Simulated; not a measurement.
## Two runs on Zr3O

System: Zr3O (P1, 8 atoms in the cell).
Method of run A: DFT r2SCAN, scalar-relativistic, plane waves, PAW, no spin polarisation.

The structure derives from an entry of the Crystallography Open Database. Text and figures count atoms from 1; the logs count them from 0 in places.

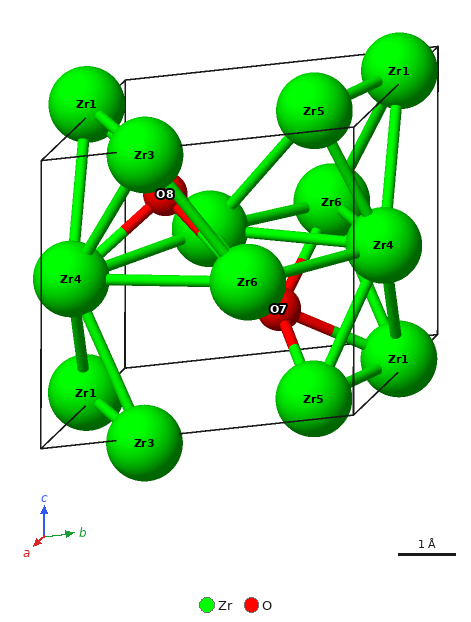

Figure 1. The input geometry (ball-and-stick view of the cell of the calculation, seen slightly off an axis; atoms are numbered from 1 in the order of the input). An atom can appear more than once, as a periodic image.

### The input, run A
```yaml
crystal:
  lattice:
    - [5.4782338885, -0.0110517015, -0.0167914712]
    - [-2.7486879985, 4.951707914, 0.1312216804]
    - [-0.015430214, 0.1303294856, 5.2561510869]
  atoms:
    - { symbol: Zr, position: [0.338913236, -0.0323914553, 0.0139506363] }
    - { symbol: Zr, position: [0.3711806069, 0.3714824972, 0.5439851054] }
    - { symbol: Zr, position: [-0.0611877465, 0.3150765535, -0.0342951196] }
    - { symbol: Zr, position: [0.6871152627, 0.0124117327, 0.5002317682] }
    - { symbol: Zr, position: [0.7031732712, 0.7936186643, -0.0024727858] }
    - { symbol: Zr, position: [1.0270223435, 0.6684553093, 0.5077146363] }
    - { symbol: O, position: [0.316571554, 0.5774343038, 0.2276325035] }
    - { symbol: O, position: [0.6172114723, 0.2939123945, 0.7432532558] }
basis:
  ecutwfc: 500
kpoints:
  mp_grid: { grid: [12, 12, 8] }
hamiltonian:
  xc: r2scan
scf:
  occupations: { method: gaussian, width: 0.15 }
output:
  forces: true
  stress: true
  eigenvalues: true
```

Launched with:
```bash
dft run input.yaml --threads 2 --pin off --max-ram 5120MiB --backend cpu --events-out ev --progress --plain --runs-dir out
```

Hardware: 2 threads of Oxide Virtual Turin-like (Zen 5), 32 GiB of memory available, shared host.

### Output, shortened to warnings, some set-up lines, iterations and results (run A)
```
Basis set: ecut = 500 eV, 3615 PW (Γ), exchange–correlation on 160×180×160 points (64 copies of the dense FFT grid, shifted against one another)
Symmetry: 1 space group operations
k-points: 580 of 1152 (time reversal used)
Initial density: superposition of atomic densities (neutral atoms: chi_scale 0, normalization atom), corrected by the library's trained network
[...]
SCF iter   1: F=—  HF=-26309.701039 eV  |F-HF|=—  |Δ(HF+E_count)|=         —  Δρ=1.25e-2  dr2=2.86e-1  dr2_τ=2.64e-1  ethr=1.77e-3  ⟨swp⟩=6.1  Hψ=111177  notcnv=0
SCF iter   2: F=—  HF=-26310.037833 eV  |F-HF|=—  |Δ(HF+E_count)|=   3.37e-1  Δρ=7.19e-3  dr2=6.88e-2  dr2_τ=5.04e-3  ethr=3.41e-4  ⟨swp⟩=2.0  Hψ=48784  notcnv=0  defer=1096
SCF iter   3: F=—  HF=-26310.043882 eV  |F-HF|=—  |Δ(HF+E_count)|=   6.05e-3  Δρ=2.76e-3  dr2=1.34e-2  dr2_τ=1.97e-3  ethr=8.19e-5  ⟨swp⟩=2.1  Hψ=40821  notcnv=0  defer=1096
SCF iter   4: F=—  HF=-26310.045101 eV  |F-HF|=—  |Δ(HF+E_count)|=   1.22e-3  Δρ=1.17e-3  dr2=2.37e-3  dr2_τ=3.60e-4  ethr=1.59e-5  ⟨swp⟩=2.0  Hψ=39068  notcnv=0  defer=1096
SCF iter   5: F=—  HF=-26310.045218 eV  |F-HF|=—  |Δ(HF+E_count)|=   1.18e-4  Δρ=3.88e-4  dr2=3.30e-4  dr2_τ=1.72e-5  ethr=2.82e-6  ⟨swp⟩=2.0  Hψ=39063  notcnv=0  defer=1096
SCF iter   6: F=—  HF=-26310.045252 eV  |F-HF|=—  |Δ(HF+E_count)|=   3.37e-5  Δρ=1.61e-4  dr2=4.02e-5  dr2_τ=5.10e-6  ethr=3.93e-7  ⟨swp⟩=2.0  Hψ=47723  notcnv=0  defer=1096
SCF iter   7: F=—  HF=-26310.045193 eV  |F-HF|=—  |Δ(HF+E_count)|=   5.95e-5  Δρ=6.93e-5  dr2=7.78e-6  dr2_τ=8.49e-7  ethr=4.78e-8  ⟨swp⟩=2.0  Hψ=40338  notcnv=0  defer=1096
SCF iter   8: F=—  HF=-26310.045193 eV  |F-HF|=—  |Δ(HF+E_count)|=   2.84e-7  Δρ=2.70e-5  dr2=1.05e-6  dr2_τ=1.29e-7  ethr=9.27e-9  ⟨swp⟩=2.0  Hψ=39227  notcnv=0  defer=1096
SCF iter   9: F=—  HF=-26310.045193 eV  |F-HF|=—  |Δ(HF+E_count)|=   1.51e-7  Δρ=7.81e-6  dr2=1.68e-7  dr2_τ=1.47e-8  ethr=1.25e-9  ⟨swp⟩=2.0  Hψ=47642  notcnv=0  defer=1096
SCF iter  10: F=-26310.045193 eV  HF=-26310.045193 eV  |F-HF|=1.38e-8  |Δ(HF+E_count)|=   3.37e-8  Δρ=3.92e-6  dr2=3.94e-8  dr2_τ=3.38e-9  ethr=1.19e-10  ⟨swp⟩=10.4  …
SCF 1 converged in 10 iterations: F = -26310.045193 eV  dr2 = 3.94e-8
SCF converged after 10 iterations
Free energy (F): -26310.045193 eV
Harris-Foulkes:  -26310.045193 eV  (|F-HF|=1.38e-8)
Internal energy: -26309.978345 eV  (E = F + TS)
E sigma→0 (E₀):  -26310.011769 eV
Entropy (-TS):   -0.066848 eV (-8.356 meV/atom)
Fermi energy:    14.926085 eV
--- Per-component energies (eV) ---
  E_band       = -552.758212
  E_kinetic    = 2371.017589
  E_local      = -4534.445585  (includes V_loc(G=0)·N_el)
  E_nonlocal   = 575.486337
  E_hartree    = 1497.300926
  E_xc         = -1086.768212
  E_vxc        = -1486.216349  (∫ρ·V_xc dr)
  E_paw        = -18147.718632  (= ΣΔE_a)
  E_vpaw       = -561.715497  (= ΣTr[D̂ρ^β])
  E_aug_tail   = 0.002117  (compensation charges beyond the density's cutoff)
  E_vtau       = 88.515897  (kinetic-family band-sum trace: ∫τ·v_τ [+ j·A + Jᵃ·Aᵃ] dr)
  E_ewald      = -6983.800552
  E_core_change = -1.052332  (= ΣΔE_core)
  E_smearing   = -0.066848  (= −TS)
  E_closure    = -0.000000  (closes the sum)
  Σ components = -26310.045193   (vs F -26310.045193, Δ=0.00e0)
--- Forces (eV/Å), atoms counted from 1 ---
  atom   1  Zr    -2.44025354     0.12934739    -0.19656123
  atom   2  Zr    -2.35890474    -1.21706795    -2.81564487
  atom   3  Zr     2.18205912     3.34110403     1.94149239
  atom   4  Zr    -0.64935258     0.15329443    -0.52082655
  atom   5  Zr     3.25097734    -4.46485738     0.30527353
  atom   6  Zr    -0.49722915    -0.37006191    -0.02236349
  atom   7  O     -1.51475918     1.90208695     0.19594529
  atom   8  O      2.02745713     0.52616957     1.11272373
  max |Σ_I F_I| component: 3.88e-5 eV/Å
--- Stress (GPa, compression-positive) ---
       17.457380      -4.072807       5.854069
       -4.072807       9.990554      -3.741101
        5.854069      -3.741100       9.894370
  P = ⅓ Tr σ = 12.4474 GPa (124.474 kbar)
```

For run B the input was changed thus:
```diff
-    - [5.4782338885, -0.0110517015, -0.0167914712]
-    - [-2.7486879985, 4.951707914, 0.1312216804]
-    - [-0.015430214, 0.1303294856, 5.2561510869]
+    - [5.781684538, 0.1953815782, 0.0226346205]
+    - [-2.7216368589, 4.4584758196, 0.154632141]
+    - [0.0207996687, 0.1760874436, 5.0741068032]
-    - { symbol: Zr, position: [0.338913236, -0.0323914553, 0.0139506363] }
-    - { symbol: Zr, position: [0.3711806069, 0.3714824972, 0.5439851054] }
-    - { symbol: Zr, position: [-0.0611877465, 0.3150765535, -0.0342951196] }
-    - { symbol: Zr, position: [0.6871152627, 0.0124117327, 0.5002317682] }
-    - { symbol: Zr, position: [0.7031732712, 0.7936186643, -0.0024727858] }
-    - { symbol: Zr, position: [1.0270223435, 0.6684553093, 0.5077146363] }
-    - { symbol: O, position: [0.316571554, 0.5774343038, 0.2276325035] }
-    - { symbol: O, position: [0.6172114723, 0.2939123945, 0.7432532558] }
+    - { symbol: Zr, position: [0.342270358, 0.0078393113, -0.0036751939] }
+    - { symbol: Zr, position: [0.3366139759, 0.3452330815, 0.503274114] }
+    - { symbol: Zr, position: [0.0080235725, 0.3457714994, -0.0014172915] }
+    - { symbol: Zr, position: [0.6558965311, -0.0063107589, 0.5009190601] }
+    - { symbol: Zr, position: [0.6621425115, 0.6576355992, 0.0022390827] }
+    - { symbol: Zr, position: [0.9921513834, 0.6522255105, 0.4901985157] }
+    - { symbol: O, position: [0.332414736, 0.660869172, 0.2616883887] }
+    - { symbol: O, position: [0.6704869315, 0.3367365849, 0.7467733242] }
```

Predict how the results change.

With the same functional and potentials, run B lies 370.7 meV per atom lower. The pressure goes from 12.45 to 14.41 GPa. The largest force goes from 5.531 to 2.239 eV/Å. The volume per atom goes from 17.79 to 16.67 Å³. The SCF takes 8 iterations against 10. The plane waves at Γ go from 3615 to 3391.

### Output, shortened to warnings, some set-up lines, iterations and results (run B)
```
Basis set: ecut = 500 eV, 3391 PW (Γ), exchange–correlation on 180×160×160 points (64 copies of the dense FFT grid, shifted against one another)
Symmetry: 1 space group operations
k-points: 580 of 1152 (time reversal used)
Initial density: superposition of atomic densities (neutral atoms: chi_scale 0, normalization atom), corrected by the library's trained network
[...]
SCF iter   1: F=—  HF=-26312.646888 eV  |F-HF|=—  |Δ(HF+E_count)|=         —  Δρ=1.28e-2  dr2=2.25e-1  dr2_τ=2.60e-1  ethr=1.77e-3  ⟨swp⟩=5.7  Hψ=116854  notcnv=0
SCF iter   2: F=—  HF=-26313.008740 eV  |F-HF|=—  |Δ(HF+E_count)|=   3.62e-1  Δρ=7.31e-3  dr2=6.57e-2  dr2_τ=3.22e-3  ethr=2.68e-4  ⟨swp⟩=2.0  Hψ=58962  notcnv=0  defer=1358
SCF iter   3: F=—  HF=-26313.010054 eV  |F-HF|=—  |Δ(HF+E_count)|=   1.31e-3  Δρ=1.96e-3  dr2=4.29e-3  dr2_τ=4.00e-4  ethr=7.83e-5  ⟨swp⟩=2.2  Hψ=42218  notcnv=0  defer=1358
SCF iter   4: F=—  HF=-26313.011048 eV  |F-HF|=—  |Δ(HF+E_count)|=   9.94e-4  Δρ=1.14e-3  dr2=1.62e-3  dr2_τ=1.45e-4  ethr=5.11e-6  ⟨swp⟩=2.0  Hψ=39573  notcnv=0  defer=1358
SCF iter   5: F=—  HF=-26313.010926 eV  |F-HF|=—  |Δ(HF+E_count)|=   1.22e-4  Δρ=2.88e-4  dr2=1.40e-4  dr2_τ=1.42e-5  ethr=1.93e-6  ⟨swp⟩=2.0  Hψ=38714  notcnv=0  defer=1358
SCF iter   6: F=—  HF=-26313.010913 eV  |F-HF|=—  |Δ(HF+E_count)|=   1.30e-5  Δρ=8.31e-5  dr2=1.31e-5  dr2_τ=5.99e-7  ethr=1.66e-7  ⟨swp⟩=2.0  Hψ=45260  notcnv=0  defer=1358
SCF iter   7: F=—  HF=-26313.010843 eV  |F-HF|=—  |Δ(HF+E_count)|=   7.03e-5  Δρ=3.15e-5  dr2=1.15e-6  dr2_τ=2.03e-7  ethr=1.56e-8  ⟨swp⟩=2.0  Hψ=42423  notcnv=0  defer=1358
SCF iter   8: F=-26313.010843 eV  HF=-26313.010843 eV  |F-HF|=2.94e-8  |Δ(HF+E_count)|=   3.64e-8  Δρ=8.30e-6  dr2=8.74e-8  dr2_τ=1.25e-8  ethr=1.19e-10  ⟨swp⟩=9.6  Hψ=133945 …
SCF 1 converged in 8 iterations: F = -26313.010843 eV  dr2 = 8.74e-8
SCF converged after 8 iterations
Free energy (F): -26313.010843 eV
Harris-Foulkes:  -26313.010843 eV  (|F-HF|=2.94e-8)
Internal energy: -26312.949468 eV  (E = F + TS)
E sigma→0 (E₀):  -26312.980155 eV
Entropy (-TS):   -0.061375 eV (-7.672 meV/atom)
Fermi energy:    16.067441 eV
--- Per-component energies (eV) ---
  E_band       = -460.997459
  E_kinetic    = 2374.336931
  E_local      = -4165.004871  (includes V_loc(G=0)·N_el)
  E_nonlocal   = 572.494704
  E_hartree    = 1359.658604
  E_xc         = -1089.406300
  E_vxc        = -1489.287564  (∫ρ·V_xc dr)
  E_paw        = -18147.203764  (= ΣΔE_a)
  E_vpaw       = -560.989224  (= ΣTr[D̂ρ^β])
  E_aug_tail   = 0.002116  (compensation charges beyond the density's cutoff)
  E_vtau       = 88.129920  (kinetic-family band-sum trace: ∫τ·v_τ [+ j·A + Jᵃ·Aᵃ] dr)
  E_ewald      = -7216.774556
  E_core_change = -1.052332  (= ΣΔE_core)
  E_smearing   = -0.061375  (= −TS)
  E_closure    = -0.000000  (closes the sum)
  Σ components = -26313.010843   (vs F -26313.010843, Δ=0.00e0)
--- Forces (eV/Å), atoms counted from 1 ---
  atom   1  Zr     0.43168369    -0.64180602     0.20619102
  atom   2  Zr     0.75106296    -1.54165386     1.43955889
  atom   3  Zr     0.28096690    -0.82134257    -0.05345872
  atom   4  Zr    -0.35078085     0.50417753    -0.44002685
  atom   5  Zr    -0.00156749     0.36726742     0.38661458
  atom   6  Zr    -0.42288669     1.21145278    -0.32926521
  atom   7  O     -0.82449003     0.78439967    -1.30565748
  atom   8  O      0.13599949     0.13750559     0.09601956
  max |Σ_I F_I| component: 2.42e-5 eV/Å
--- Stress (GPa, compression-positive) ---
        4.882611      -7.034295       0.020050
       -7.034295      23.837739      -7.221703
        0.020050      -7.221703      14.511907
  P = ⅓ Tr σ = 14.4108 GPa (144.108 kbar)
```

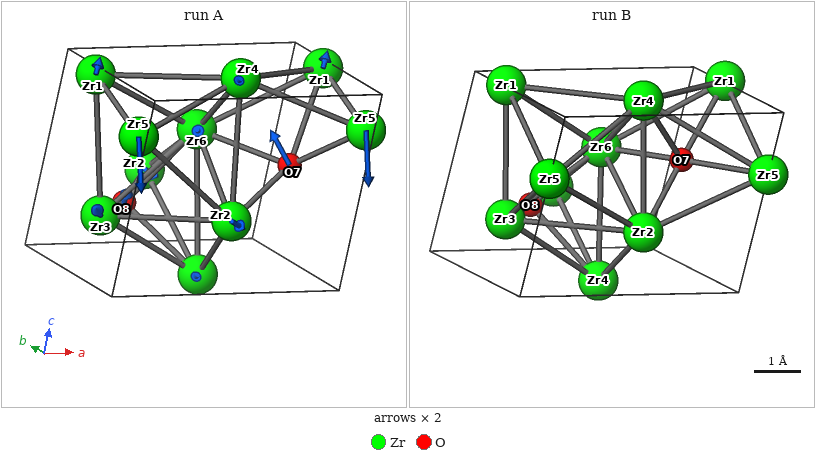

Figure 2. The two input geometries at one scale (ball-and-stick view of the cell of the calculation, set on other vectors, seen slightly off an axis). The blue arrows on the first give the shifts of the atoms relative to the cell, with their mean removed, magnified 2 times. The atom that moves furthest relative to the cell is Zr5 (0.63 Å). Largest moves by element: Zr 0.63 Å, O 0.44 Å. (The mean shift of all atoms is removed.) The volume changes by −6.3 %, with a 5.258 → 5.077 Å (−3.4 %), b 5.478 → 5.785 Å (+5.6 %), c 5.646 → 5.573 Å (−1.3 %), α 118.8° → 125.2°, β 92.3° → 93.6°, γ 90.3° → 89.5°. Among the contacts that change: Zr1–Zr5 4.093 → 2.965 Å, Zr5–O8 3.011 → 2.196 Å, Zr2–Zr3 3.771 → 3.205 Å, Zr3–Zr5 2.581 → 3.139 Å.

### The two runs side by side

| quantity | run A | run B |
| --- | --- | --- |
| outcome | converged | converged |
| free energy per atom (eV) | −3288.7556 | −3289.1264 |
| energy per atom, smearing taken to zero (eV) | −3288.7515 | −3289.1225 |
| gap on the mesh (eV) | 0.00 | 0.00 |
| pressure (GPa) | 12.45 | 14.41 |
| volume per atom (Å³) | 17.79 | 16.67 |
| largest force (eV/Å) | 5.531 | 2.239 |
| SCF iterations | 10 | 8 |
| irreducible k-points | 580 | 580 |
| plane waves at Γ | 3615 | 3391 |
| wall time (shared host) | 3.6 min | 3.7 min |
